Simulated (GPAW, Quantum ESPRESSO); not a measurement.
# Core-hole calculation of the Ti K edge in LaTiO3 (Pm-3m), part 4 of 4

Aim: the Ti K edge of LaTiO3 (Pm-3m) by two routes, a Lanczos recursion (XSpectra) and a sum over empty bands (GPAW), to see which features are robust.

Quantum ESPRESSO 7.5 and GPAW 26.7.0; core-hole supercells, plane-wave PAW LDA.

So far. Step 10 (Ground state of the crystal (GPAW)): The mesh shows no gap, so the system is treated as a metal and the core electron is put at the Fermi level (neutral cell). Step 11 (Spectrum without a core hole, Ti atom 2 (GPAW)): Main maxima below 28 eV (height): 4.2 eV (0.37), 12.7 eV (2.48) and 21.3 eV (1.93). A K edge sees empty p states.

### Step 13. Spectrum with XCH, Ti atom 2 (GPAW)

Level of this step: X-ray absorption from dipole matrix elements to empty bands, plane-wave PAW LDA (GPAW).

The holes are 5.5 Å apart. The excited electron is kept in the cell, where it fills the lowest empty states and screens the hole. After the field has converged, empty bands are computed with the density fixed and the dipole matrix elements are summed.

File xas.py:

```python
import numpy as np
from ase import Atoms
from ase.parallel import parprint, paropen
from gpaw import GPAW, PW, FermiDirac, Mixer, MixerDif, setup_paths
from gpaw.test import gen
setup_paths.insert(0, '.')
gen('Ti', name='fch1s', xcname='LDA', corehole=(1, 0, 1), write_xml=True)
from gpaw.mpi import world
world.barrier()

atoms = Atoms('La2Ti2O6',
    cell=[[3.92, 0, 3.92],
     [0, 3.92, 3.92],
     [-3.92, 0, 3.92]],
    scaled_positions=[[0, 0, 0],
     [0.5, 0, 0.5],
     [0.25, 0.5, 0.75],
     [0.75, 0.5, 0.25],
     [0.5, 0, 0],
     [0, 0, 0.5],
     [0, 0.5, 0],
     [0.5, 0.5, 0.5],
     [0, 0.5, 0.5],
     [0.5, 0.5, 0]],
    pbc=True)
atoms.calc = calc = GPAW(legacy_gpaw=True, mode=PW(500), xc='LDA', setups={2: 'fch1s'},
    kpts={'size': (6, 6, 6), 'gamma': True}, occupations=FermiDirac(0.1),
    charge=-1, mixer=Mixer(0.1, 5, 50), maxiter=150,
    convergence={'density': 0.0001}, txt='scf.txt')
energy = atoms.get_potential_energy() + calc.get_reference_energy()
ef = calc.get_fermi_level()
out = dict(energy=energy, fermi=ef, forces=atoms.get_forces().tolist())
parprint(f'all-electron energy {energy:.4f} eV, Fermi level {ef:.4f} eV')
ev = np.array([[calc.get_eigenvalues(k, s) for k in range(len(calc.get_ibz_k_points()))] for s in range(calc.get_number_of_spins())])
out['homo'], out['lumo'], out['counts'] = ev[ev < ef].max(), ev[ev > ef].min(), sorted(set((ev < ef).sum((0, 2)).tolist()))
out['filled'] = (ev[:, 0] < ef).sum(1).tolist()

from ase.units import Ha
from gpaw.xas import dipole_matrix_elements
nb = int(calc.get_number_of_electrons() / 2) + 95
top, nb = nb, nb + 8 + nb // 12
nscf = calc.fixed_density(kpts={'size': (8, 8, 8), 'gamma': True}, nbands=nb,
    convergence={'bands': top, 'eigenstates': 1e-5}, maxiter=60, txt='nscf.txt')
cell = atoms.cell.array
ops = [cell.T @ U.T @ np.linalg.inv(cell.T) for U in nscf.wfs.kd.symmetry.op_scc]
E = np.arange(-6, 34, 0.1)
fwhm = np.interp(E, [4, 25], [0.94, 3.5])
Y, X, zero, highest = 0, 0, 1e9, 1e9
for spin in range(nscf.get_number_of_spins()):
    wfs = nscf.wfs
    A = dipole_matrix_elements(wfs.setups[2])
    eps = np.zeros((wfs.kd.nibzkpts, nb))
    d = np.zeros((3, A.shape[1], wfs.kd.nibzkpts, nb), complex)
    for kpt in wfs.kpt_u:
        if kpt.s == spin and 2 in kpt.P_ani:
            eps[kpt.k] = kpt.eps_n * Ha
            d[:, :, kpt.k] = (kpt.weight * wfs.nspins / 2) ** 0.5 * np.inner(A, kpt.P_ani[2])
    world.sum(eps)
    world.sum(d)
    T = np.einsum('amkn,bmkn->abkn', d, d.conj()).real
    T = sum(np.einsum('ai,ijkn,bj->abkn', R, T, R) for R in ops) / len(ops)
    empty = eps > ef
    zero, highest = min(zero, eps[empty].min()), min(highest, eps[:, top - 1].min())
    lines = [(eps, T, empty)] if spin == 0 else lines + [(eps, T, empty)]
for eps, T, empty in lines:
    f = np.einsum('aakn->akn', T).reshape(3, -1)
    x = eps.ravel() - zero
    w = np.interp(x, E, fwhm) / 2.35482
    g = np.exp(-0.5 * ((E[:, None] - x) / w) ** 2) / (w * (2 * np.pi) ** 0.5)
    Y = Y + (f * empty.ravel()) @ g.T
    X = X + (f * ~empty.ravel()) @ g.T
out.update(E=E.round(2).tolist(), xas=Y.tolist(), xes=X.tolist(), zero=zero, valid=highest - zero, nk=len(eps), nb=nb)
for i in range(0, len(E), 10):
    parprint(f'{E[i]:7.2f}', *(f'{v:10.3e}' for v in Y[:, i]))
import json
with paropen('out.json', 'w') as f:
    json.dump(out, f)
```

The run is started by

```console
> OMP_NUM_THREADS=1 mpirun -n 4 gpaw python xas.py
```

Numbers of over 12 decimals in the logs are rounded to 6 here.

Log:

```text
Input parameters:
  charge: -1
  convergence: {density: 0.0001}
  kpts: {gamma: True,
         size: (6, 6, 6)}
  maxiter: 150
  mixer: {backend: pulay,
          beta: 0.1,
          method: separate,
          nmaxold: 5,
          weight: 50}
  mode: {ecut: 500.0,
         name: pw}
  occupations: {fixmagmom: False,
                name: fermi-dirac,
                width: 0.1}
  setups: {2: fch1s}

Initialize ...

[... PAW data sets ...]

Reference energy: -515410.253008  # eV

Spin-paired calculation

[... convergence settings ...]
Symmetries present (total): 24
  [... symmetry matrices ...]

216 k-points: 6 x 6 x 6 Monkhorst-Pack grid + [1/12,1/12,1/12]
16 k-points in the irreducible part of the Brillouin zone
       k-points in crystal coordinates                weights
   0:     0.00000000    0.00000000    0.00000000          1/216
   1:     0.16666667    0.16666667    0.00000000          8/216
   2:     0.16666667    0.16666667    0.16666667          6/216
   3:     0.33333333    0.16666667    0.00000000         12/216
   4:     0.33333333    0.33333333   -0.33333333         12/216
   5:     0.33333333    0.33333333    0.00000000          8/216
   6:     0.33333333    0.33333333    0.16666667         24/216
   7:     0.33333333    0.33333333    0.33333333          6/216
   8:     0.50000000    0.33333333   -0.33333333         24/216
   9:     0.50000000    0.33333333    0.00000000         24/216
          ...
  15:     0.50000000    0.50000000    0.50000000          3/216

Wave functions: Plane wave expansion
  Cutoff energy: 500.000 eV
  Number of coefficients (min, max): 3026, 3119
  Pulay-stress correction: 0.000000 eV/Ang^3 (de/decut=0.000000)
  Using FFTW library
  Wavefunction extrapolation:
    Improved wavefunction reuse through dual PAW basis

Occupation numbers: Fermi-Dirac:
  width: 0.1000  # eV

Eigensolver
   Davidson(niter=2)

Densities:
  Coarse grid: 30*30*30 grid
  Fine grid: 60*60*60 grid
  Total Charge: 0.000000

Density mixing:
  Method: separate
  Backend: pulay
  Linear mixing parameter: 0.1
  old densities: 5
  Width of damping distribution: 1.1
  Damping of long wavelength oscillations: 50

[... Hamiltonian set-up ...]
Number of atoms: 10
Number of atomic orbitals: 90
Number of bands in calculation: 54
Number of valence electrons: 83
Bands to converge: occupied

... initialized

Initializing position-dependent things.

Density initialized from atomic densities
Creating initial wave functions:
  54 bands from LCAO basis set

        Ti   O    Ti

        O         O
            La

             O
       O         O

            La

Atomic positions and initial magnetic moments

Positions:
   0 La     0.000000    0.000000    0.000000    ( 0.0000,  0.0000,  0.0000)
   1 La     0.000000    0.000000    3.920000    ( 0.0000,  0.0000,  0.0000)
   2 Ti    -1.960000    1.960000    5.880000    ( 0.0000,  0.0000,  0.0000)
   3 Ti     1.960000    1.960000    5.880000    ( 0.0000,  0.0000,  0.0000)
   4 O      1.960000    0.000000    1.960000    ( 0.0000,  0.0000,  0.0000)
   5 O     -1.960000    0.000000    1.960000    ( 0.0000,  0.0000,  0.0000)
   6 O      0.000000    1.960000    1.960000    ( 0.0000,  0.0000,  0.0000)
   7 O      0.000000    1.960000    5.880000    ( 0.0000,  0.0000,  0.0000)
   8 O     -1.960000    1.960000    3.920000    ( 0.0000,  0.0000,  0.0000)
   9 O      1.960000    1.960000    3.920000    ( 0.0000,  0.0000,  0.0000)

Unit cell:
           periodic     x           y           z      points  spacing
  1. axis:    yes    3.920000    0.000000    3.920000    30     0.1509
  2. axis:    yes    0.000000    3.920000    3.920000    30     0.1307
  3. axis:    yes   -3.920000    0.000000    3.920000    30     0.1509

  Lengths:   5.543717   5.543717   5.543717
  Angles:   60.000000  90.000000  60.000000

Effective grid spacing dv^(1/3) = 0.1646

iter:   1  -118.461034
iter:   2  -107.667846   -0.02  -0.99
iter:   3  -106.485017   +0.18  -1.10
iter:   4  -104.110515   -0.40  -1.24
iter:   5  -104.130869   -0.39  -1.38
iter:   6  -104.274214   -0.85  -1.54
iter:   7  -103.962777   -1.00  -1.63
iter:   8  -103.944218   -1.22  -2.30
iter:   9  -103.974175c  -1.47  -2.29
iter:  10  -103.981130c  -1.65  -2.24
[...]
iter:  15  -104.019896   -2.26  -1.99
iter:  16  -103.960740   -1.29  -2.10
iter:  17  -103.959036   -2.19  -2.41
iter:  18  -103.980739c  -2.12  -2.39
iter:  19  -103.958958c  -2.41  -2.34
iter:  20  -103.958504c  -2.83  -2.54
iter:  21  -103.944988c  -2.39  -2.60
iter:  22  -103.944807c  -3.34  -2.82
[...]
iter:  27  -103.944169c  -5.00  -3.70
iter:  28  -103.943795c  -4.47  -3.93
iter:  29  -103.943927c  -5.14  -3.92
iter:  30  -103.943959c  -5.41  -4.40c
iter:  31  -103.943956c  -5.69  -4.44c
iter:  32  -103.943961c  -5.74  -4.49c
iter:  33  -103.943992c  -6.00  -4.66c
iter:  34  -103.943990c  -6.17  -4.66c
iter:  35  -103.943986c  -6.20  -4.68c
iter:  36  -103.943990c  -6.35  -4.75c
[...]
iter:  48  -103.943997c  -7.27  -6.49c
iter:  49  -103.943997c  -7.31  -6.51c
iter:  50  -103.943997c  -7.38  -6.59c
iter:  51  -103.943997c  -7.42c -6.49c

Converged after 51 iterations.

Dipole moment: (0.230459, -0.000000, -0.000000) |e|*Ang

Energy contributions relative to reference atoms: (reference = -515410.253008)

Kinetic:        +95.796737
Potential:      -95.048408
External:        +0.000000
XC:            -102.979987
Entropy (-ST):   -0.177361
Local:           -1.623658
SIC:             +0.000000
--------------------------
Free energy:   -104.032677
Extrapolated:  -103.943997

Showing only first 2 kpts
 Kpt  Band  Eigenvalues  Occupancy
  0    39      8.36223    2.00000
  0    40     10.86838    1.99993
  0    41     10.86838    1.99993
  0    42     10.86839    1.99993

  1    39      8.26170    2.00000
  1    40     11.10804    1.99921
  1    41     11.14769    1.99883
[...]
Fermi level: 11.89198

No gap
No difference between direct/indirect transitions

Forces in eV/Ang:
  0 La    0.00000    0.00000    0.00000
  1 La   -0.00000    0.00000    0.00000
  2 Ti    0.00000   -0.00000   -0.00000
  3 Ti    0.00000    0.00000    0.00000
  4 O     0.00000    0.17577    0.00000
  5 O    -0.00000   -0.17577    0.00000
  6 O     0.17577   -0.00000   -0.00000
  7 O    -0.17577    0.00000   -0.00000
  8 O     0.00000   -0.00000    0.17577
  9 O     0.00000    0.00000   -0.17577
Scalar-relativistic atomic LDA calculation for Ti (Titanium, Z=22)
Core hole in 1s state (1s occupation: 1.0)
600 radial gridpoints.
|------------------------------------------------|
|------------------------------------------------|
[... the atom generator's iteration count ...]

Energy contributions:
-------------------------
Kinetic:     +672.671614
XC:           -34.028348
Potential:  -1307.172598
-------------------------
Total:       -668.529332

state      eigenvalue         ekin         rmax
-----------------------------------------------
1s^1.0 :  -187.828620   240.500426        0.045
2s^2.0 :   -22.002726    43.832967        0.262
2p^6.0 :   -18.989232    43.629197        0.209
3s^2.0 :    -2.983269     9.467322        0.829
3p^6.0 :    -2.108060     8.391345        0.840
3d^2.0 :    -0.666650     5.344221        0.850
4s^2.0 :    -0.460559     1.379460        2.509
4p^0.0 :    -0.300118     0.992184        2.957
-----------------------------------------------
(units: Bohr and Hartree)

Generating PAW setup
Kinetic energy of the core from tauc = 593.006444694578
Cutoffs:
rc(s)=2.400
rc(p)=2.000
rc(d)=2.000
rc(vbar)=1.800
rc(comp)=2.300
rc(nct)=2.400

Kinetic energy of the core states: 589.941539
Charge: 1.0
Core electrons: 9.0
Valence electrons: 12.0
Pseudo-core charge: 0.000000
Shape function alpha=1.890
Pseudo-electron charge 5.350237
state    eigenvalue         norm
--------------------------------
3s(2) :    -2.983269     0.223229
4s(2) :    -0.460559     1.020774
3p(6) :    -2.108060     0.336604
4p(0) :    -0.300118     0.967107
3d(2) :    -0.666650     0.421304
*d    :     0.333350
--------------------------------

Diagonalizing with gridspacing h=0.050

state   all-electron     PAW
-------------------------------
3s:      -2.983269    -2.983558
3p:      -2.108060    -2.108705
3d:      -0.666650    -0.667242
*f:                   -0.026873
-------------------------------
all-electron energy -515514.1970 eV, Fermi level 11.8920 eV
[...]
31.00  6.197e-07  6.197e-07  6.197e-07
  32.00  6.112e-07  6.112e-07  6.112e-07
  33.00  5.797e-07  5.797e-07  5.797e-07
```

The Ti K spectrum, Ti atom 2, excited-electron core hole (neutral cell) (energy from the lowest empty level; intensity scaled to a mean of 1 over the first 20 eV):

```tsv
E (eV)	intensity
-2.0	0.00
-0.5	0.00
1.0	0.07
2.5	0.19
4.0	0.40
5.5	0.14
7.0	0.05
8.5	0.10
10.0	0.34
11.5	1.71
13.0	2.65
14.5	2.26
16.0	1.81
17.5	1.75
19.0	1.57
20.5	1.80
22.0	1.83
23.5	1.76
25.0	1.71
26.5	1.68
28.0	1.68
29.5	1.69
31.0	1.68
```

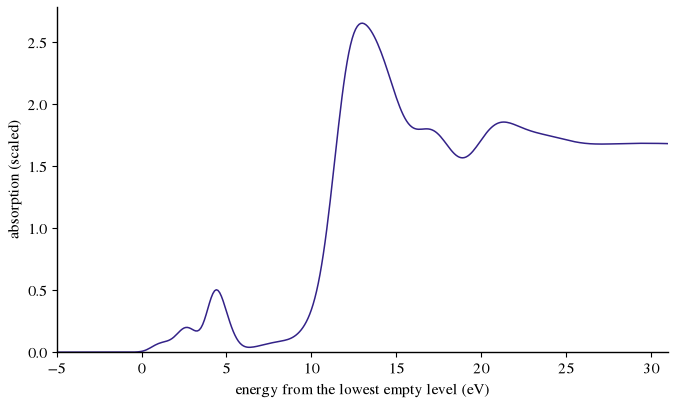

The Ti K edge, Ti atom 2, excited-electron core hole (neutral cell): main maxima at 4.4, 13.0 and 21.3 eV.

Main maxima below 30 eV (height): 4.4 eV (0.50), 13.0 eV (2.65) and 21.3 eV (1.86). 

The total-energy difference is 4970.65 eV. With the free-atom term of -22.68 eV for this edge, the photon energy is 4947.97 eV.

### Step 14. The two programs side by side

The line shapes differ (Lorentzian half width 0.47 eV up to 4 eV, rising linearly to 1.75 eV at 25 eV (not a setting of the program: the run's 0.47 eV curve was folded afterwards with a further Lorentzian above 4 eV), against Gaussian full width 0.94 eV up to 4 eV, rising linearly to 3.5 eV at 25 eV), so both get a further Gaussian of 1.5 eV full width before they are compared; the Lorentzian tails remain.

```tsv
E (eV)	XSpectra	GPAW
-2.00	0.05	0.00
-1.25	0.06	0.00
-0.50	0.07	0.01
0.25	0.09	0.03
1.00	0.12	0.07
1.75	0.16	0.12
2.50	0.21	0.17
3.25	0.26	0.23
4.00	0.33	0.34
4.75	0.34	0.34
5.50	0.27	0.19
6.25	0.23	0.08
7.00	0.24	0.06
7.75	0.28	0.08
8.50	0.35	0.11
9.25	0.47	0.21
10.00	0.67	0.45
10.75	0.99	0.96
11.50	1.43	1.67
12.25	1.82	2.28
13.00	2.03	2.54
13.75	2.07	2.48
14.50	2.01	2.25
15.25	1.90	2.01
16.00	1.84	1.86
16.75	1.83	1.79
17.50	1.81	1.73
18.25	1.76	1.65
19.00	1.75	1.62
19.75	1.80	1.68
20.50	1.86	1.78
21.25	1.88	1.83
22.00	1.87	1.83
22.75	1.86	1.80
23.50	1.84	1.76
24.25	1.83	1.74
25.00	1.81	1.71
25.75	1.80	1.70
26.50	1.81	1.68
27.25	1.82	1.68
28.00	1.83	1.68
28.75	1.83	1.68
29.50	1.83	1.69
30.25	1.81	1.68
31.00	1.79	1.68
```

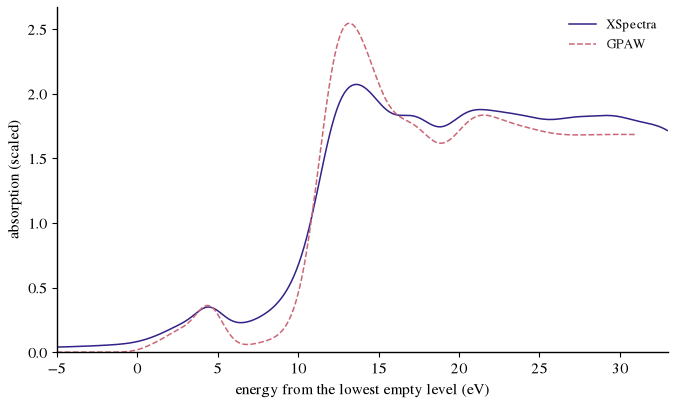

XSpectra and GPAW after a common extra broadening.

```tsv
	XSpectra	GPAW
k mesh of the spectrum	6×6×6	8×8×8
cutoff (eV)	1020	500
highest intensity below 24 eV after the common broadening, eV (height)	13.7 (2.07)	13.2 (2.55)
zero, corrected photon energy (eV)	4949.1	4948.0
core time, hole field and spectrum	55 min	-
```

### Step 15. What the core hole does

XSpectra's curves. Both curves are counted from their own zero, so only the shift of weight within the empty states shows.

```tsv
E (eV)	no hole	XCH
-2.0	0.02	0.02
-1.0	0.03	0.03
0.0	0.05	0.04
1.0	0.08	0.08
2.0	0.12	0.13
3.0	0.25	0.18
4.0	0.30	0.31
5.0	0.26	0.28
6.0	0.17	0.13
7.0	0.14	0.13
8.0	0.18	0.17
9.0	0.24	0.22
10.0	0.36	0.42
11.0	1.05	0.85
12.0	1.79	2.05
13.0	2.35	2.41
14.0	2.25	2.42
15.0	1.97	2.03
16.0	1.99	1.76
17.0	2.01	2.15
18.0	1.69	1.81
19.0	1.48	1.47
20.0	2.35	2.15
21.0	1.79	2.08
22.0	2.57	2.09
23.0	2.20	2.15
24.0	1.84	1.97
25.0	2.27	2.03
26.0	2.05	1.89
27.0	2.26	2.17
28.0	1.95	1.99
29.0	2.03	2.16
30.0	2.58	2.20
31.0	1.74	1.93
32.0	2.51	1.94
```

With each curve scaled to its own mean, the area from −2 to 6 eV with the hole is 1.1 against 1.2, and the centre of weight from −1 to 20 eV moves by +0.0 eV (first and strongest maxima below 20 eV: 3.5 eV (0.30), 12.7 eV (2.41), 13.7 eV (2.37) and 14.6 eV (2.24) without the hole, 4.4 eV (0.37), 13.0 eV (2.42), 14.0 eV (2.42) and 17.4 eV (2.31) with it), a small effect on these measures.

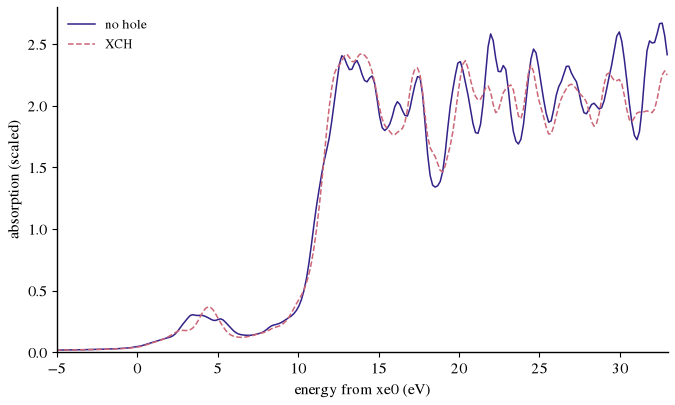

The Ti K edge with and without the core hole, each from its own zero; the highest intensity below 24 eV lies at 14.0 eV with the hole.

### Step 16. Results

```
absorber and edge                                     : Ti K, atom 2 of the ground-state input (counted from 1)
surroundings                                          : 6 O at 1.96 Å (octahedral, site symmetry m-3m)
highest intensity below 24 eV (XSpectra, narrow line) : 14.0 eV above the zero, height 2.42
photon energy of the zero, with the added terms       : 4949.1 eV (raw 4971.7 eV; LDA puts this hole about 13 eV below PBE, itself good to a few eV)
```

What this shows: The two programs agree on where the features lie, less on their heights: 24 % r.m.s. remains over the first 14 eV after a relative shift of 0.2 eV, and their photon-energy zeros differ by 1.1 eV. What differs may come from the PAW partial waves, meshes, cutoffs and line shapes. In XSpectra the Ti K edge of atom 2, with 6 O at 1.96 Å (octahedral, site symmetry m-3m), has its highest intensity of the first 24 eV at 14.0 eV above the zero, near 4963 eV in photon energy (LDA puts this hole about 13 eV below PBE, itself good to a few eV), 2.4 times the mean level of the first 20 eV (Lorentzian half width 0.47 eV). In XSpectra: With each curve scaled to its own mean, the area from −2 to 6 eV with the hole is 1.1 against 1.2, and the centre of weight from −1 to 20 eV moves by +0.0 eV (first and strongest maxima below 20 eV: 3.5 eV (0.30), 12.7 eV (2.41), 13.7 eV (2.37) and 14.6 eV (2.24) without the hole, 4.4 eV (0.37), 13.0 eV (2.42), 14.0 eV (2.42) and 17.4 eV (2.31) with it), a small effect on these measures. In GPAW: With each curve scaled to its own mean, the area from −2 to 6 eV with the hole is 1.1 against 1.3, and the centre of weight from −1 to 20 eV moves by +0.1 eV (first and strongest maxima below 20 eV: 4.2 eV (0.37) and 12.7 eV (2.48) without the hole, 4.4 eV (0.50) and 13.0 eV (2.65) with it): the near-edge weight falls against the higher-lying part. 3 further runs of this session are left out of this account as redundant. The primitive cell holds an odd number of electrons, so a spin-paired run has to come out metallic; that is right for a metal, but some such compounds are magnetic or distorted insulators. Quadrupole 1s→3d transitions, which feed the pre-edge, are not in the dipole spectrum. The holes are only 5.5 Å apart, so the shape is probably not converged with cell size; no larger cell was run here. Lifetime broadening is put in by hand, and intensities beyond about 20 eV depend on it and on the partial waves. The structure is a published determination, not relaxed.

[Banner, clock and machine lines of the logs are left out without a mark of their own.]

[Logs are printed without paths, hosts, clocks, repeated set-up lines and the standing remarks that a program may print on its own settings, such as how far it seeks lower states.]

[Hosts, paths, dates, database ids (printed as entryN), source tags and the programs' standing remarks are cut or masked in the printed files.]

[Lists of maxima count a maximum above −3 eV only where it reaches 4 % of the highest in the window and stands out from its surroundings by 2 % of it (1.5 % where it reaches 55 %); shoulders and weaker maxima are passed over, and of the rest the first, up to two pre-edge ones and the few strongest are named.]
